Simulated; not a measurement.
# GaN (F-43m): Pt_Ga, q = 0

Aim: the structure, spin and electronic states of Pt_Ga in GaN (F-43m) with charge 0. The model is a cell of 54 host atoms with 1 Ga taken out and 1 Pt put in.

Program: an electronic-structure code. Level of theory: plane-wave PAW DFT, r2SCAN; relaxation and single points of a defect supercell. Results are calculated unless marked as measured.

### 1. The structure

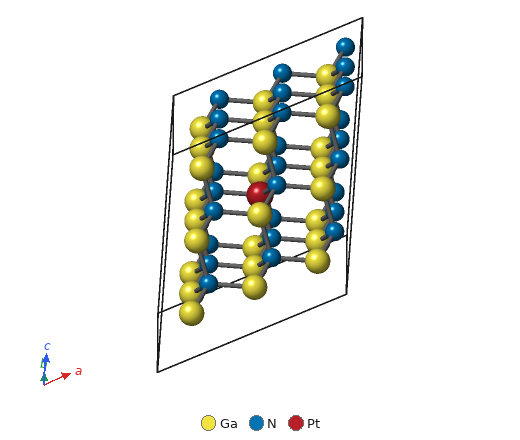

The cell as given, slightly off an axis (gallium yellow, nitrogen blue, platinum red).

The cell holds 54 atoms: 26 Ga, 27 N and 1 Pt. Its edges and angles: a = 9.542 Å, b = 9.542 Å, c = 9.542 Å, α = 60.0°, β = 60.0°, γ = 60.0°. It derives from GaN (space group F-43m). Nearest the centre at fractional (0.333, 0.667, 0.667): Pt35 at 0.00 Å, N30 at 1.95 Å, N18 at 1.95 Å, N34 at 1.95 Å, N36 at 1.95 Å, Ga33 at 3.18 Å, Ga17 at 3.18 Å, Ga29 at 3.18 Å.

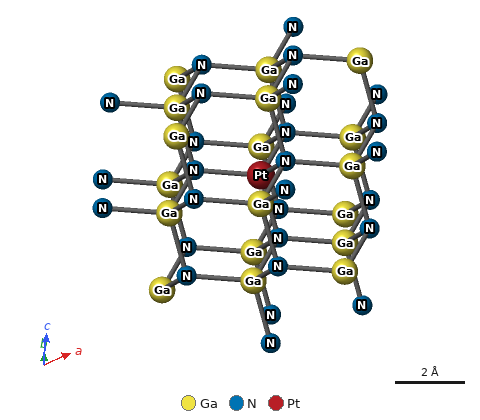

The atoms within 5 Å of the centre.

Coordinates:

```xyz
54
Lattice="0.0000 6.7473 6.7473 6.7473 0.0000 6.7473 6.7473 6.7473 0.0000" Properties=species:S:1:pos:R:3 pbc="T T T"
Ga    0.0000    0.0000    0.0000
N     1.1245    1.1245    1.1245
Ga    2.2491    2.2491    0.0000
N     3.3736    3.3736    1.1245
Ga    4.4982    4.4982    0.0000
N     5.6227    5.6227    1.1245
Ga    2.2491    0.0000    2.2491
N     3.3736    1.1245    3.3736
Ga    4.4982    2.2491    2.2491
N     5.6227    3.3736    3.3736
Ga    6.7473    4.4982    2.2491
N     7.8718    5.6227    3.3736
Ga    4.4982    0.0000    4.4982
N     5.6227    1.1245    5.6227
Ga    6.7473    2.2491    4.4982
N     7.8718    3.3736    5.6227
Ga    8.9964    4.4982    4.4982
N    10.1209    5.6227    5.6227
Ga    0.0000    2.2491    2.2491
N     1.1245    3.3736    3.3736
Ga    2.2491    4.4982    2.2491
N     3.3736    5.6227    3.3736
Ga    4.4982    6.7473    2.2491
N     5.6227    7.8718    3.3736
Ga    2.2491    2.2491    4.4982
N     3.3736    3.3736    5.6227
Ga    4.4982    4.4982    4.4982
N     5.6227    5.6227    5.6227
Ga    6.7473    6.7473    4.4982
N     7.8718    7.8718    5.6227
Ga    4.4982    2.2491    6.7473
N     5.6227    3.3736    7.8718
Ga    6.7473    4.4982    6.7473
N     7.8718    5.6227    7.8718
Pt    8.9964    6.7473    6.7473
N    10.1209    7.8718    7.8718
Ga    0.0000    4.4982    4.4982
N     1.1245    5.6227    5.6227
Ga    2.2491    6.7473    4.4982
N     3.3736    7.8718    5.6227
Ga    4.4982    8.9964    4.4982
N     5.6227   10.1209    5.6227
Ga    2.2491    4.4982    6.7473
N     3.3736    5.6227    7.8718
Ga    4.4982    6.7473    6.7473
N     5.6227    7.8718    7.8718
Ga    6.7473    8.9964    6.7473
N     7.8718   10.1209    7.8718
Ga    4.4982    4.4982    8.9964
N     5.6227    5.6227   10.1209
Ga    6.7473    6.7473    8.9964
N     7.8718    7.8718   10.1209
Ga    8.9964    8.9964    8.9964
N    10.1209   10.1209   10.1209
```

Known beforehand: the electronic dielectric constant, 6.00, and the static one, 10.56, computed on the host (DFPT, PBEsol, on the r2SCAN cell), and a cell off the functional's own equilibrium shifts the ionic part.

The cell's shortest repeat is 9.5 Å.

The run is spin-polarised, with the moment locked to 1 μB.

### 2. Relaxation, r2SCAN

Each atom starts 0.05 Å or so off its site in a random direction: a symmetric start keeps its symmetry, and would miss off-centre moves and Jahn–Teller distortions. Forces are taken on a 2×2×2 shifted mesh. The electron count is odd, so at least one spin is unpaired; this run locks the moment at 1 μB.

q0_M1.relax/input.yaml reads:

```yaml
crystal:
  lattice:
    - [0.0, 2.24909694, 2.24909694]
    - [2.24909694, 0.0, 2.24909694]
    - [2.24909694, 2.24909694, 0.0]
  atoms:
    - { symbol: Ga, position: [0.0, 0.0, 0.0] }
    - { symbol: "N", position: [0.25, 0.25, 0.25] }
  supercell: [3, 3, 3]
  defects: [{ substitution: { at: 34, symbol: Pt } }]
basis:
  ecutwfc: 500
  xc_grid: 2
hamiltonian:
  xc: r2scan
  pseudopotentials: { kind: paw, paw: { folder: soft_1 } }
kpoints:
  mp_grid: { grid: [2, 2, 2], shift: [0.5, 0.5, 0.5] }
magnetization:
  spin_polarized: true
  initial_magnetization: 1
  spin_locking: { lock_magnetization: hard }
scf:
  occupations: { method: fixed }
  max_iter: 60
output:
  forces: true
  charged_corrections: { epsilon: 6.0, static_epsilon: 10.56 }
relax:
  f_tol: 0.02
  max_steps: 80
  random_displacement: { amplitude: 0.05, seed: 153 }
checkpoint:
  write: "../q0_M1.relax.run"
  compress: false
  write_wavefunctions: true
  write_every: 100000
```

Command:

```bash
> dft run input.yaml --threads 4 --pin off --max-ram 15073MiB --backend cpu --events-out ev --progress --plain --runs-dir out
```

Numbers of over 12 decimals in the logs are rounded to 6 here.

The program printed:

```text
[... repeated set-up lines and file paths are left out, and long positions are rounded to six places ...]
Warning: This run holds its total moment fixed (magnetization.spin_locking.lock_magnetization: hard) and mixes its density by anderson or broyden (scf.mixing.algorithm, typed or taken by auto). [...]
Engine: dft, x86_64-unknown-linux-gnu
Pseudopotentials: kind: paw
Pseudopotential: Ga, paw, valence charge 13, recommended cutoff 500 eV (meta_gga), soft_1/Ga.paw
Pseudopotential: N, paw, valence charge 5, recommended cutoff 500 eV (meta_gga), soft_1/N.paw
Pseudopotential: Pt, paw, valence charge 18, recommended cutoff 500 eV (meta_gga), soft_1/Pt.paw
Functional definition: r2SCAN
  parameter k0 = 0.174
  parameter k1 = 0.065
  parameter a1 = 4.9479
  exchange = r2scan_x(k0 = k0, k1 = k1, a1 = a1)
  correlation = r2scan_c
Crystal: 54 atoms, lattice volume = 614.353 Å³
Basis set: ecut = 500 eV, 15593 PW (Γ), exchange–correlation on 144×144×144 points (8 copies of the dense FFT grid, shifted against one another)
Bands: 300, of which v1, the nominal top of the filled ones, is band 246 counted from 1 (245 counted from 0)
Symmetry: 1 space group operations
k-points: 4 of 8 (time reversal used)
Non-local potential: Ga, projectors of the file, l = 0: 2, l = 1: 2, l = 2: 3, l = 3: 1
Non-local potential: N, projectors of the file, l = 0: 2, l = 1: 2, l = 2: 1
Non-local potential: Pt, projectors of the file, l = 0: 3, l = 1: 2, l = 2: 2, l = 3: 1
PAW form: soft (Blöchl's): semilocal exchange-correlation on the pseudo side does not see the compensation charge
PAW frozen core: Ga, regenerated for the run's functional (the file was generated under x = pbe(κ = 0.804, μ = 0.219515), c = pbe(β = 0.066725))
PAW frozen core: N, regenerated for the run's functional (the file was generated under x = pbe(κ = 0.804, μ = 0.219515), c = pbe(β = 0.066725))
PAW frozen core: Pt, regenerated for the run's functional (the file was generated under x = pbe(κ = 0.804, μ = 0.219515), c = pbe(β = 0.066725))
PAW one-centre angular grid: Ga, 590 points (default); XC on 160 Gauss nodes
PAW one-centre angular grid: N, 302 points (default); XC on 160 Gauss nodes
PAW one-centre angular grid: Pt, 590 points (default); XC on 160 Gauss nodes
Initial density: superposition of atomic densities (chi_scale 0.1, normalization cell, long waves kept (reshape's long-wave potential 0.32 eV rms))
Starting moments: Σ|m| = 1 μB on 54 of 54 sites
Initial wavefunctions: pseudopotential atomic-orbital guess
Functional: x = r2scan, c = r2scan; τ floored in thin density (d = 2e-4 eV/Å³)
SCF iter   1: F=—  HF=-121526.710311 eV  |F-HF|=—  |Δ(HF+E_count)|=         —  Δρ=7.45e-2 (↑6.91e-2 ↓7.45e-2)  dr2=2.12e2  dr2_τ=3.40e0  dr2_m=1.06e-1  M=1.000 μB ∫|m|=1.012 μB  β_m=1.20  ethr=3.10e-3  ⟨swp⟩=4.2  Hψ=6393  notcnv=0  defer=410
preconditioner: auto → Resta (q_TF=auto, 2.628 Å⁻¹)  ε∞=4.4  [insulator: Δε(μ)=0.016 eV  Ē_g=17.730 eV  n_scr=168 (ndim 8)  ℏωp=32.9 eV  f_vac=0.000  ε∞_Penn≈4.4]
spin=Collinear: Resta preconditioning applied to the charge; magnetization (m = ρ↑ − ρ↓) channel mixes plain (no charge-response kernel on spin).
SCF iter   2: F=—  HF=-121503.895419 eV  |F-HF|=—  |Δ(HF+E_count)|=    2.28e1  Δρ=3.81e-2 (↑3.81e-2 ↓3.73e-2)  dr2=2.35e1  dr2_τ=1.69e0  dr2_m=1.19e-1  M=1.000 μB ∫|m|=1.081 μB  β_m=1.20  ethr=3.10e-3  ⟨swp⟩=4.0  Hψ=4683  notcnv=0  defer=420  κ⁻¹=1.0e0(r=1)
SCF iter   3: F=—  HF=-121502.666257 eV  |F-HF|=—  |Δ(HF+E_count)|=    1.23e0  Δρ=2.62e-2 (↑2.62e-2 ↓2.60e-2)  dr2=1.04e1  dr2_τ=4.02e-2  dr2_m=1.34e-2  M=1.000 μB ∫|m|=1.208 μB  β_m=1.20  ethr=3.10e-3  ⟨swp⟩=2.0  Hψ=2665  notcnv=0  defer=418  κ⁻¹=2.5e-2(r=2)
SCF iter   4: F=—  HF=-121502.234882 eV  |F-HF|=—  |Δ(HF+E_count)|=   4.31e-1  Δρ=1.23e-2 (↑1.22e-2 ↓1.23e-2)  dr2=2.13e0  dr2_τ=1.59e-2  dr2_m=1.19e-2  M=1.000 μB ∫|m|=1.650 μB  β_m=1.20  ethr=2.13e-3  ⟨swp⟩=2.5  Hψ=4174  notcnv=0  defer=420  κ⁻¹=4.8e-3(r=3)
SCF iter   5: F=—  HF=-121502.210158 eV  |F-HF|=—  |Δ(HF+E_count)|=   2.47e-2  Δρ=6.10e-3 (↑5.88e-3 ↓6.10e-3)  dr2=5.40e-1  dr2_τ=6.32e-3  dr2_m=4.77e-3  M=1.000 μB ∫|m|=2.002 μB  β_m=1.20  ethr=4.34e-4  ⟨swp⟩=2.6  Hψ=3973  notcnv=0  defer=420  κ⁻¹=7.2e-4(r=4)
SCF iter   6: F=—  HF=-121502.218591 eV  |F-HF|=—  |Δ(HF+E_count)|=   8.43e-3  Δρ=2.47e-3 (↑2.47e-3 ↓2.01e-3)  dr2=5.74e-2  dr2_τ=1.44e-3  dr2_m=6.69e-3  M=1.000 μB ∫|m|=2.146 μB  β_m=1.20  ethr=1.10e-4  ⟨swp⟩=3.0  Hψ=4228  notcnv=0  defer=420  κ⁻¹=1.1e-4(r=5)
SCF iter   7: F=—  HF=-121502.261262 eV  |F-HF|=—  |Δ(HF+E_count)|=   4.27e-2  Δρ=1.52e-3 (↑1.52e-3 ↓1.51e-3)  dr2=2.67e-2  dr2_τ=2.72e-4  dr2_m=9.63e-4  M=1.000 μB ∫|m|=2.093 μB  β_m=1.20  ethr=1.17e-5  ⟨swp⟩=3.0  Hψ=4384  notcnv=0  defer=420  κ⁻¹=5.6e-5(r=6)
SCF iter   8: F=—  HF=-121502.279049 eV  |F-HF|=—  |Δ(HF+E_count)|=   1.78e-2  Δρ=9.34e-4 (↑9.07e-4 ↓9.34e-4)  dr2=8.13e-3  dr2_τ=1.07e-4  dr2_m=5.25e-4  M=1.000 μB ∫|m|=2.075 μB  β_m=1.20  ethr=5.44e-6  ⟨swp⟩=3.0  Hψ=3996  notcnv=0  defer=420  κ⁻¹=1.3e-5(r=7)
SCF iter   9: F=—  HF=-121502.286253 eV  |F-HF|=—  |Δ(HF+E_count)|=   7.20e-3  Δρ=4.39e-4 (↑4.08e-4 ↓4.39e-4)  dr2=1.98e-3  dr2_τ=2.98e-5  dr2_m=1.89e-4  M=1.000 μB ∫|m|=2.087 μB  β_m=1.20  ethr=1.66e-6  ⟨swp⟩=3.0  Hψ=4052  notcnv=0  defer=420  κ⁻¹=3.1e-6(r=8)
SCF iter  10: F=—  HF=-121502.288273 eV  |F-HF|=—  |Δ(HF+E_count)|=   2.02e-3  Δρ=2.35e-4 (↑1.59e-4 ↓2.35e-4)  dr2=3.24e-4  dr2_τ=8.56e-6  dr2_m=6.29e-5  M=1.000 μB ∫|m|=2.092 μB  β_m=1.20  ethr=4.02e-7  ⟨swp⟩=3.0  Hψ=4100  notcnv=0  defer=420  κ⁻¹=1.8e-5(r=8)
SCF iter  11: F=—  HF=-121502.289026 eV  |F-HF|=—  |Δ(HF+E_count)|=   7.52e-4  Δρ=1.69e-4 (↑1.22e-4 ↓1.69e-4)  dr2=1.78e-4  dr2_τ=3.99e-6  dr2_m=2.89e-5  M=1.000 μB ∫|m|=2.089 μB  β_m=1.20  ethr=6.60e-8  ⟨swp⟩=2.6  Hψ=3983  notcnv=0  defer=420  κ⁻¹=6.0e-6(r=8)
SCF iter  12: F=—  HF=-121502.289821 eV  |F-HF|=—  |Δ(HF+E_count)|=   7.95e-4  Δρ=6.18e-5 (↑5.20e-5 ↓6.18e-5)  dr2=3.15e-5  dr2_τ=7.55e-7  dr2_m=5.62e-6  M=1.000 μB ∫|m|=2.086 μB  β_m=1.20  ethr=3.63e-8  ⟨swp⟩=3.0  Hψ=4488  notcnv=0  defer=420  κ⁻¹=8.4e-6(r=8)
SCF iter  13: F=—  HF=-121502.289926 eV  |F-HF|=—  |Δ(HF+E_count)|=   1.05e-4  Δρ=3.41e-5 (↑3.41e-5 ↓3.19e-5)  dr2=1.18e-5  dr2_τ=2.15e-7  dr2_m=1.37e-6  M=1.000 μB ∫|m|=2.085 μB  β_m=1.20  ethr=2.04e-9  ⟨swp⟩=4.5  Hψ=8328  notcnv=0  κ⁻¹=7.7e-6(r=8)
SCF iter  14: F=—  HF=-121502.289959 eV  |F-HF|=—  |Δ(HF+E_count)|=   3.37e-5  Δρ=1.65e-5 (↑1.65e-5 ↓1.40e-5)  dr2=2.91e-6  dr2_τ=5.01e-8  dr2_m=3.42e-7  M=1.000 μB ∫|m|=2.085 μB  β_m=1.20  ethr=2.04e-9  ⟨swp⟩=4.0  Hψ=8330  notcnv=0  κ⁻¹=6.3e-5(r=8)
[...]
relax step   6: F+E_penalty+E_count = -121504.34884502 eV  Δ(F+E_penalty+E_count) = -4.223e-4 eV  max|allowed force component| = 2.163e-2 eV/Å  Δτ_max = 0.0070 Å  (8 SCF iters, accepted)
relax step   7: F+E_penalty+E_count = -121504.34903870 eV  Δ(F+E_penalty+E_count) = -1.937e-4 eV  max|allowed force component| = 1.602e-2 eV/Å  Δτ_max = 0.0076 Å  (8 SCF iters, accepted)
SCF iter   1: F=—  HF=-121504.344139 eV  |F-HF|=—  |Δ(HF+E_count)|=         —  Δρ=3.49e-4 (↑3.45e-4 ↓3.49e-4)  dr2=8.99e-4  dr2_τ=2.68e-3  dr2_m=2.83e-4  M=1.000 μB ∫|m|=2.375 μB  β_m=1.20  ethr=1.72e-6  ⟨swp⟩=5.0  Hψ=5470  notcnv=0  defer=420
SCF iter   2: F=—  HF=-121504.349133 eV  |F-HF|=—  |Δ(HF+E_count)|=   4.99e-3  Δρ=1.87e-4 (↑1.87e-4 ↓1.81e-4)  dr2=3.48e-4  dr2_τ=6.80e-6  dr2_m=9.89e-6  M=1.000 μB ∫|m|=2.375 μB  β_m=1.20  ethr=1.83e-7  ⟨swp⟩=2.0  Hψ=4600  notcnv=0  defer=420  κ⁻¹=1.0e0(r=1)
SCF iter   3: F=—  HF=-121504.349139 eV  |F-HF|=—  |Δ(HF+E_count)|=   5.23e-6  Δρ=1.27e-4 (↑1.25e-4 ↓1.27e-4)  dr2=1.58e-4  dr2_τ=2.68e-6  dr2_m=2.15e-6  M=1.000 μB ∫|m|=2.375 μB  β_m=1.20  ethr=7.08e-8  ⟨swp⟩=2.0  Hψ=3968  notcnv=0  defer=396  κ⁻¹=1.6e-2(r=2)
SCF iter   4: F=—  HF=-121504.349163 eV  |F-HF|=—  |Δ(HF+E_count)|=   2.46e-5  Δρ=3.97e-5 (↑3.97e-5 ↓3.56e-5)  dr2=1.30e-5  dr2_τ=3.70e-7  dr2_m=4.20e-7  M=1.000 μB ∫|m|=2.375 μB  β_m=1.20  ethr=3.23e-8  ⟨swp⟩=2.0  Hψ=3968  notcnv=0  defer=396  κ⁻¹=2.2e-3(r=3)
SCF iter   5: F=—  HF=-121504.349120 eV  |F-HF|=—  |Δ(HF+E_count)|=   4.36e-5  Δρ=1.86e-5 (↑1.86e-5 ↓1.68e-5)  dr2=3.29e-6  dr2_τ=6.94e-8  dr2_m=6.91e-8  M=1.000 μB ∫|m|=2.375 μB  β_m=1.20  ethr=2.65e-9  ⟨swp⟩=2.0  Hψ=3968  notcnv=0  defer=396  κ⁻¹=5.0e-4(r=4)
SCF iter   6: F=—  HF=-121504.349123 eV  |F-HF|=—  |Δ(HF+E_count)|=   3.28e-6  Δρ=9.19e-6 (↑9.19e-6 ↓8.61e-6)  dr2=9.50e-7  dr2_τ=1.65e-8  dr2_m=3.68e-8  M=1.000 μB ∫|m|=2.375 μB  β_m=1.20  ethr=6.70e-10  ⟨swp⟩=2.0  Hψ=3968  notcnv=0  defer=396  κ⁻¹=1.0e-4(r=5)
SCF iter   7: F=—  HF=-121504.349123 eV  |F-HF|=—  |Δ(HF+E_count)|=   5.83e-7  Δρ=2.88e-6 (↑2.88e-6 ↓2.67e-6)  dr2=1.16e-7  dr2_τ=1.82e-9  dr2_m=2.26e-9  M=1.000 μB ∫|m|=2.375 μB  β_m=1.20  ethr=1.93e-10  ⟨swp⟩=2.0  Hψ=3968  notcnv=0  defer=396  κ⁻¹=2.5e-5(r=6)
SCF iter   8: F=-121504.349124 eV  HF=-121504.349123 eV  |F-HF|=1.15e-7  |Δ(HF+E_count)|=   1.65e-8  Δρ=2.00e-6 (↑2.00e-6 ↓1.88e-6)  dr2=3.56e-8  dr2_τ=8.43e-10  dr2_m=8.70e-10  M=1.000 μB ∫|m|=2.375 μB  ethr=2.04e-11  ⟨swp⟩=3.0  Hψ=6360  notcnv=0
SCF 8 converged in 8 iterations: F = -121504.349124 eV  dr2 = 3.56e-8
relax step   8: F+E_penalty+E_count = -121504.34912353 eV  Δ(F+E_penalty+E_count) = -8.483e-5 eV  max|allowed force component| = 5.611e-3 eV/Å  Δτ_max = 0.0081 Å  (8 SCF iters, accepted)
NSCF: frozen V_eff on 4 k-points
the band table was solved once a step of the walk had ended and its energy, with any forces and stress, was formed, with the checks that follow a solve (9234 applications of the Hamiltonian). They found nothing against the state; [...]
iter 1 solved again at ethr=7.25e-12 eV; its pass at ethr=3.10e-3 eV (dr2=3.56e-8 eV) is discarded
SCF iter   1: F=—  HF=-121504.349123 eV  |F-HF|=—  |Δ(HF+E_count)|=         —  Δρ=1.99e-6 (↑1.99e-6 ↓1.88e-6)  dr2=3.56e-8  dr2_τ=8.42e-10  dr2_m=8.66e-10  M=1.000 μB ∫|m|=2.375 μB  β_m=1.20  ethr=7.25e-12  ⟨swp⟩=1.0  Hψ=6656  notcnv=0
SCF iter   2: F=-121504.349124 eV  HF=-121504.349123 eV  |F-HF|=5.77e-8  |Δ(HF+E_count)|=   6.72e-8  Δρ=1.44e-6 (↑1.44e-6 ↓1.32e-6)  dr2=2.00e-8  dr2_τ=4.20e-10  dr2_m=4.72e-10  M=1.000 μB ∫|m|=2.375 μB  ethr=7.25e-12  ⟨swp⟩=3.0  Hψ=6360  notcnv=0
SCF 9 converged in 2 iterations: F = -121504.349124 eV  dr2 = 2.00e-8
NSCF: frozen V_eff on 4 k-points
the band table was solved once a step of the walk had ended and its energy, with any forces and stress, was formed, with the checks that follow a solve (7146 applications of the Hamiltonian). They found nothing against the state; [...]
SCF converged after 2 iterations
Stability not checked: this state was not tested for a lower state beside it, because the mixer in use, unlike msr1, does not test its closes by its own steps (another_mixer; see scf.mixing.algorithm and scf.lower_state_search)
Magnetization: 1.0000 μB (246.0000 up, 245.0000 down)
Absolute magnetization: 2.4173 μB (∫|ρ↑−ρ↓|, with the PAW one-centre terms)
Spin contamination: 0.9368 ħ² per cell (⟨S²⟩ above its minimum at these occupations)
Per-site moments (μB) at R_I (Å): [(0.000108855, 0.803413), (-0.000413329, 0.803489), (7.438788512819007e-5, 0.803412), [... 51 left out ...]
Free energy (F): -121504.349124 eV
Harris-Foulkes:  -121504.349123 eV  (|F-HF|=5.77e-8)
Internal energy: -121504.349124 eV  (E = F + TS)
E sigma→0 (E₀):  -121504.349124 eV
Fermi energy:    10.795973 (↑ 10.779219, ↓ 10.795973) eV
--- Per-component energies (eV) ---
  E_band       = -629.101942
  E_kinetic    = 6982.622604
  E_local      = -38733.156541  (includes V_loc(G=0)·N_el)
  E_nonlocal   = -1136.488746
  E_hartree    = 24082.999262
  E_xc         = -3291.552514
  E_vxc        = -4024.189585  (∫ρ·V_xc dr)
  E_paw        = -65316.662748  (= ΣΔE_a)
  E_vpaw       = -12107.204473  (= ΣTr[D̂ρ^β])
  E_aug_tail   = 0.001145  (compensation charges beyond the density's cutoff)
  E_vtau       = 223.315267  (kinetic-family band-sum trace: ∫τ·v_τ [+ j·A + Jᵃ·Aᵃ] dr)
  E_ewald      = -44074.102018
  E_core_change = -18.009565  (= ΣΔE_core)
  E_smearing   = -0.000000  (= −TS)
  E_closure    = 0.000000  (closes the sum)
  Σ components = -121504.349124   (vs F -121504.349124, Δ=0.00e0)
--- Forces (eV/Å), atoms counted from 1 ---
  atom   1  Ga     0.00095159     0.00009553    -0.00083160
  atom   2  N      0.00093501    -0.00016633    -0.00005449
  [... 14 atoms left out ...]
  atom  17  Ga     0.00104060    -0.00352387    -0.00150850
  atom  18  N     -0.00253235    -0.00051938     0.00284038
  [... 6 atoms left out ...]
  atom  25  Ga     0.00140233     0.00078963    -0.00061556
  [... 3 atoms left out ...]
  atom  29  Ga    -0.00071893     0.00047959     0.00068693
  atom  30  N     -0.00216327     0.00200445    -0.00167875
  [... 2 atoms left out ...]
  atom  33  Ga    -0.00031796     0.00074320    -0.00022391
  atom  34  N      0.00164047    -0.00198798     0.00183093
  atom  35  Pt     0.00048401    -0.00124817    -0.00403783
  atom  36  N      0.00208253     0.00178081     0.00557868
  [... 10 atoms left out ...]
  atom  47  Ga    -0.00146470     0.00047741     0.00201691
  [... 7 atoms left out ...]
  max |Σ_I F_I| component: 6.95e-3 eV/Å
--- Band table (eV; the first three rows and the last of 8) ---
  k-point 0 ↑: bands = ["-90.2025", "-43.9582", "-43.9491", "-43.4912", [... 292 left out ...] "18.9786", "19.1663", "19.2840", "19.6143"]
  k-point 1 ↑: bands = ["-90.2025", "-43.9581", "-43.9491", "-43.4912", [... 292 left out ...] "18.8148", "18.9256", "19.3129", "19.5825"]
  [... further k-points left out ...]
--- Relaxed structure (8 steps of the walk, 8 accepted, 0 SCFs on fresh bases) ---
  F+E_penalty+E_count = -121504.34912353 eV   max|allowed force component| = 5.611e-3 eV/Å
  atoms:
    - { symbol: Ga, position: [0.000296, -0.000316, -0.000211] }
    - { symbol: N, position: [0.083807, 0.082937, 0.083034] }
    [... 14 atoms left out ...]
    - { symbol: Ga, position: [-0.000406, 0.665671, 0.665801] }
    - { symbol: N, position: [0.066485, 0.755310, 0.755454] }
    [... 6 atoms left out ...]
    - { symbol: Ga, position: [0.332913, 0.331683, 0.002217] }
    [... 3 atoms left out ...]
    - { symbol: Ga, position: [0.332808, 0.331778, 0.665610] }
    - { symbol: N, position: [0.422836, 0.397803, 0.755736] }
    [... 2 atoms left out ...]
    - { symbol: Ga, position: [0.332814, 0.665495, 0.331802] }
    - { symbol: N, position: [0.422937, 0.755681, 0.397644] }
    - { symbol: Pt, position: [0.340076, 0.666281, 0.665877] }
    - { symbol: N, position: [0.423261, 0.756968, 0.757147] }
    [... 10 atoms left out ...]
    - { symbol: Ga, position: [0.669266, 0.331892, 0.665693] }
    [... 7 atoms left out ...]
```

The job ended after 15 min (4 threads of Intel Xeon Platinum 8259CL at 2.50GHz (Skylake/Cascade Lake), shared host; peak memory 6.3 GiB; 57 min of CPU time).

(Continued in part 2 of 2.)

[Logs are printed without paths, hosts, clocks, repeated set-up lines and the standing remarks that a program may print on its own settings, such as how far it seeks lower states.]

[Hosts, paths, dates, database ids (printed as entryN), source tags and the programs' standing remarks are cut or masked in the printed files.]

[A defect's name tells the site on which it was built; relaxed atoms can leave that site.]

[For some hosts the program warned that the k-mesh of the response run may be too coarse for force constants and the static dielectric constant; such warnings are not shown here.]
